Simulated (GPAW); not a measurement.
# Li K ELNES/XANES of LiPd (P-6m2) from DFT, part 3 of 3

What does one-electron theory with a core hole give for the Li K edge of LiPd (P-6m2)?

GPAW 26.7.0; X-ray absorption from dipole matrix elements to empty bands, plane-wave PAW LDA.

So far. Step 5 (Spectrum with XCH, Li atom 2): The total-energy difference is 56.34 eV. One term is added: -3.34 eV, since the hole is spin-paired here and a spin-polarised one costs that much less in the free atom (computed apart). The photon energy is then 53.00 eV. The tabulated edge of the element is 54.7 eV. The functional leaves an error in such absolute values: in the free atom LDA prices this hole 1.0 eV below PBE (computed apart), and PBE is itself good to a few eV.

## 8. Spectrum with XCH, Li atom 2

A smaller cell brings the holes closer; here they are 4.8 Å apart.

Changed against the first core-hole run: supercell atoms from 24 to 12; the field's mesh follows (3×3×3 to 4×4×2).

xas.py

```python
import numpy as np
from ase import Atoms
from ase.parallel import parprint, paropen
from gpaw import GPAW, PW, FermiDirac, Mixer, MixerDif, setup_paths
from gpaw.test import gen
setup_paths.insert(0, '.')
gen('Li', name='fch1s', xcname='LDA', corehole=(1, 0, 1), write_xml=True)
from gpaw.mpi import world
world.barrier()

atoms = Atoms('Pd6Li6',
    cell=[[4.15095, 2.3965521, 0],
     [4.15095, -2.3965521, 0],
     [0, 0, -8.2612]],
    scaled_positions=[[0.33333333, 0.66666667, 0.75],
     [0.33333333, 0.66666667, 0.25],
     [0.66666667, 0, 0.75],
     [0.66666667, 0, 0.25],
     [0, 0.33333333, 0.75],
     [0, 0.33333333, 0.25],
     [0, 0, 0],
     [0, 0, 0.5],
     [0.33333333, 0.33333333, 0],
     [0.33333333, 0.33333333, 0.5],
     [0.66666667, 0.66666667, 0],
     [0.66666667, 0.66666667, 0.5]],
    pbc=True)
atoms.calc = calc = GPAW(legacy_gpaw=True, mode=PW(500), xc='LDA', setups={6: 'fch1s'},
    kpts={'size': (4, 4, 2), 'gamma': True}, occupations=FermiDirac(0.1),
    charge=-1, mixer=Mixer(0.1, 5, 50), maxiter=150,
    convergence={'density': 0.0001}, txt='scf.txt')
energy = atoms.get_potential_energy() + calc.get_reference_energy()
ef = calc.get_fermi_level()
out = dict(energy=energy, fermi=ef, forces=atoms.get_forces().tolist())
parprint(f'all-electron energy {energy:.4f} eV, Fermi level {ef:.4f} eV')
ev = np.array([[calc.get_eigenvalues(k, s) for k in range(len(calc.get_ibz_k_points()))] for s in range(calc.get_number_of_spins())])
out['homo'], out['lumo'], out['counts'] = ev[ev < ef].max(), ev[ev > ef].min(), sorted(set((ev < ef).sum((0, 2)).tolist()))
out['filled'] = (ev[:, 0] < ef).sum(1).tolist()

from ase.units import Ha
from gpaw.xas import dipole_matrix_elements
nb = int(calc.get_number_of_electrons() / 2) + 131
top, nb = nb, nb + 8 + nb // 12
nscf = calc.fixed_density(kpts={'size': (5, 5, 3), 'gamma': True}, nbands=nb,
    convergence={'bands': top, 'eigenstates': 1e-5}, maxiter=60, txt='nscf.txt')
cell = atoms.cell.array
ops = [cell.T @ U.T @ np.linalg.inv(cell.T) for U in nscf.wfs.kd.symmetry.op_scc]
E = np.arange(-6, 34, 0.1)
fwhm = np.interp(E, [4, 25], [0.9, 3.5])
Y, X, zero, highest = 0, 0, 1e9, 1e9
for spin in range(nscf.get_number_of_spins()):
    wfs = nscf.wfs
    A = dipole_matrix_elements(wfs.setups[6])
    eps = np.zeros((wfs.kd.nibzkpts, nb))
    d = np.zeros((3, A.shape[1], wfs.kd.nibzkpts, nb), complex)
    for kpt in wfs.kpt_u:
        if kpt.s == spin and 6 in kpt.P_ani:
            eps[kpt.k] = kpt.eps_n * Ha
            d[:, :, kpt.k] = (kpt.weight * wfs.nspins / 2) ** 0.5 * np.inner(A, kpt.P_ani[6])
    world.sum(eps)
    world.sum(d)
    T = np.einsum('amkn,bmkn->abkn', d, d.conj()).real
    T = sum(np.einsum('ai,ijkn,bj->abkn', R, T, R) for R in ops) / len(ops)
    empty = eps > ef
    zero, highest = min(zero, eps[empty].min()), min(highest, eps[:, top - 1].min())
    lines = [(eps, T, empty)] if spin == 0 else lines + [(eps, T, empty)]
for eps, T, empty in lines:
    f = np.einsum('aakn->akn', T).reshape(3, -1)
    x = eps.ravel() - zero
    w = np.interp(x, E, fwhm) / 2.35482
    g = np.exp(-0.5 * ((E[:, None] - x) / w) ** 2) / (w * (2 * np.pi) ** 0.5)
    Y = Y + (f * empty.ravel()) @ g.T
    X = X + (f * ~empty.ravel()) @ g.T
out.update(E=E.round(2).tolist(), xas=Y.tolist(), xes=X.tolist(), zero=zero, valid=highest - zero, nk=len(eps), nb=nb)
for i in range(0, len(E), 10):
    parprint(f'{E[i]:7.2f}', *(f'{v:10.3e}' for v in Y[:, i]))
import json
with paropen('out.json', 'w') as f:
    json.dump(out, f)
```

On the command line:

```bash
$ OMP_NUM_THREADS=1 mpirun -n 4 gpaw python xas.py
```

Numbers of over 12 decimals in the logs are rounded to 6 here.

The log of the run:

```text
Input parameters:
  charge: -1
  convergence: {density: 0.0001}
  kpts: {gamma: True,
         size: (4, 4, 2)}
  maxiter: 150
  mixer: {backend: pulay,
          beta: 0.1,
          method: separate,
          nmaxold: 5,
          weight: 50}
  mode: {ecut: 500.0,
         name: pw}
  occupations: {fixmagmom: False,
                name: fermi-dirac,
                width: 0.1}
  setups: {6: fch1s}

Initialize ...

[...]
*p    :     0.626952
*d    :     0.000000
--------------------------------

Diagonalizing with gridspacing h=0.050

state   all-electron     PAW
-------------------------------
2s:      -0.451969    -0.451984
2p:      -0.373048    -0.373160
*d:                   -0.093511
*f:                   -0.020693
-------------------------------
all-electron energy -823778.1844 eV, Fermi level 5.8490 eV
[...]
32.00  1.843e-03  1.843e-03  1.707e-03
  33.00  1.734e-03  1.734e-03  1.399e-03
[key lines of the parts left out:]
Converged after 19 iterations.
Dipole moment: (-0.000000, 0.000000, 0.000000) |e|*Ang
Free energy:    -59.562825
Fermi level: 5.84905
```

Run time: 82 s. Hardware: 4 MPI ranks of Arm Neoverse V1, shared host; peak memory 0.33 GiB.

```csv
E (eV),first run,this run
-2.0,0.00,0.00
-1.0,0.00,0.00
0.0,0.45,0.45
1.0,1.65,1.50
2.0,0.83,1.02
3.0,0.87,0.54
4.0,0.61,0.73
5.0,0.55,0.53
6.0,1.31,1.18
7.0,1.37,1.66
8.0,1.36,1.53
9.0,1.22,1.07
10.0,1.55,1.40
11.0,1.80,1.56
12.0,1.33,1.30
13.0,0.87,1.18
14.0,0.71,0.84
15.0,0.75,0.61
16.0,0.68,0.64
17.0,0.63,0.71
18.0,0.66,0.69
19.0,0.64,0.61
20.0,0.59,0.54
21.0,0.54,0.51
22.0,0.51,0.49
23.0,0.48,0.47
24.0,0.46,0.46
25.0,0.46,0.47
26.0,0.48,0.49
27.0,0.50,0.51
28.0,0.53,0.53
29.0,0.57,0.57
30.0,0.61,0.62
31.0,0.63,0.65
32.0,0.62,0.63
```

Against the first run the r.m.s. difference is 16 %. Another feature, at 7.3 eV (1.68), becomes the highest below 16 eV; the one at 10.7 eV (1.83) is now at 10.7 eV (1.60).

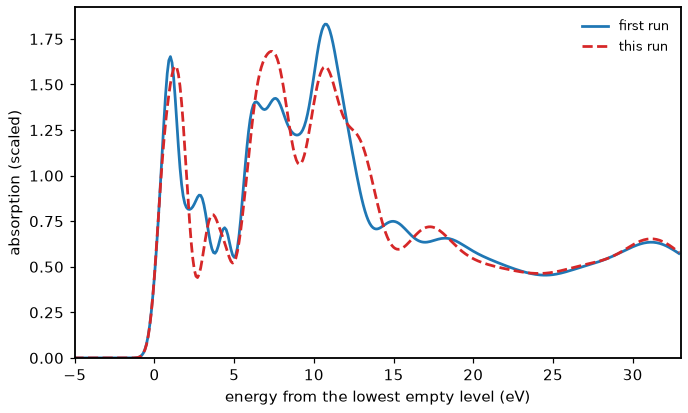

The effect of the change (supercell atoms from 24 to 12).

The photon energy of the zero moves by -0.06 eV.

## 9. With and without the hole

Both curves are counted from their own zero, so only the shift of weight within the empty states shows.

```csv
E (eV),no hole,XCH
-2.0,0.00,0.00
-1.0,0.00,0.00
0.0,0.10,0.45
1.0,0.78,1.65
2.0,0.66,0.83
3.0,0.68,0.87
4.0,0.62,0.61
5.0,0.29,0.55
6.0,0.65,1.31
7.0,0.79,1.37
8.0,0.88,1.36
9.0,0.96,1.22
10.0,0.86,1.55
11.0,1.42,1.80
12.0,1.88,1.33
13.0,1.71,0.87
14.0,1.49,0.71
15.0,1.33,0.75
16.0,1.21,0.68
17.0,1.09,0.63
18.0,1.01,0.66
19.0,1.00,0.64
20.0,0.97,0.59
21.0,0.87,0.54
22.0,0.77,0.51
23.0,0.69,0.48
24.0,0.62,0.46
25.0,0.54,0.46
26.0,0.51,0.48
27.0,0.52,0.50
28.0,0.53,0.53
29.0,0.53,0.57
30.0,0.55,0.61
31.0,0.59,0.63
32.0,0.61,0.62
```

With each curve scaled to its own mean, the area from −2 to 6 eV with the hole is 5.5 against 3.5, and the centre of weight from −1 to 20 eV moves by -2.2 eV: the hole pulls the absorber's empty states down.

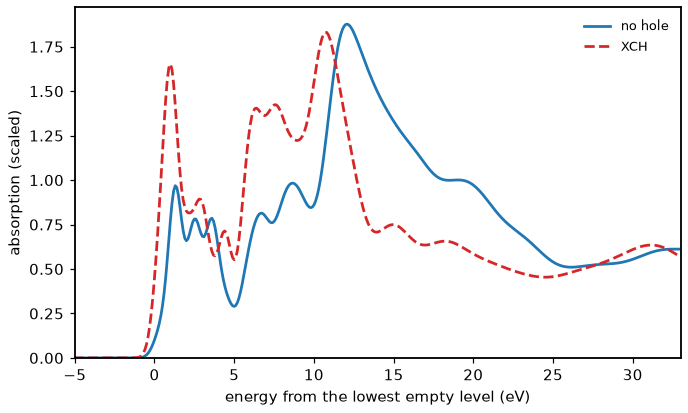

The Li K edge with and without the core hole, each from its own zero; the highest intensity below 16 eV lies at 10.7 eV with the hole.

## 10. Summary of results

```yaml
absorber_and_edge: Li K, atom 2 of the ground-state input (counted from 1)
surroundings: 6 Pd at 2.61 Å and 6 Li at 2.77 Å (anticuboctahedral, as in hcp, site symmetry -6m2)
highest_intensity_below_16_ev: 10.7 eV above the zero, height 1.83
photon_energy_of_the_zero_with_the_added_terms: 53.0 eV (raw 56.3 eV; LDA puts this hole about 1 eV below PBE, itself good to a few eV)
```

In words: The Li K edge of atom 2, with 6 Pd at 2.61 Å and 6 Li at 2.77 Å (anticuboctahedral, as in hcp, site symmetry -6m2), has its highest intensity of the first 16 eV at 10.7 eV above the zero, near 64 eV in photon energy (LDA puts this hole about 1 eV below PBE, itself good to a few eV), 1.8 times the mean level of the first 20 eV (Gaussian full width 0.9 eV up to 4 eV, rising linearly to 3.5 eV at 25 eV). With each curve scaled to its own mean, the area from −2 to 6 eV with the hole is 5.5 against 3.5, and the centre of weight from −1 to 20 eV moves by -2.2 eV: the hole pulls the absorber's empty states down. Changing the core hole to FCH alters the shape by 4 % r.m.s., so the result is insensitive to this choice. Changing the supercell atoms from 24 to 12 alters the shape by 16 % r.m.s., a modest effect on the whole, though the highest intensity moves to 7.3 eV. At the Li K edge of atom 2 polarisation matters most near 0.9 eV, where the curves differ by 1.0 on this scale. The mesh is coarse (0.30 Å⁻¹ between points), so small maxima may be mesh ripples. The structure is a published determination, not relaxed.

[Banner, clock and machine lines of the logs are left out without a mark of their own.]

[Logs are printed without paths, hosts, clocks, repeated set-up lines and the standing remarks that a program may print on its own settings, such as how far it seeks lower states.]

[Hosts, paths, dates, database ids (printed as entryN), source tags and the programs' standing remarks are cut or masked in the printed files.]

[Lists of maxima count a maximum above −3 eV only where it reaches 4 % of the highest in the window and stands out from its surroundings by 2 % of it (1.5 % where it reaches 55 %); shoulders and weaker maxima are passed over, and of the rest the first, up to two pre-edge ones and the few strongest are named.]
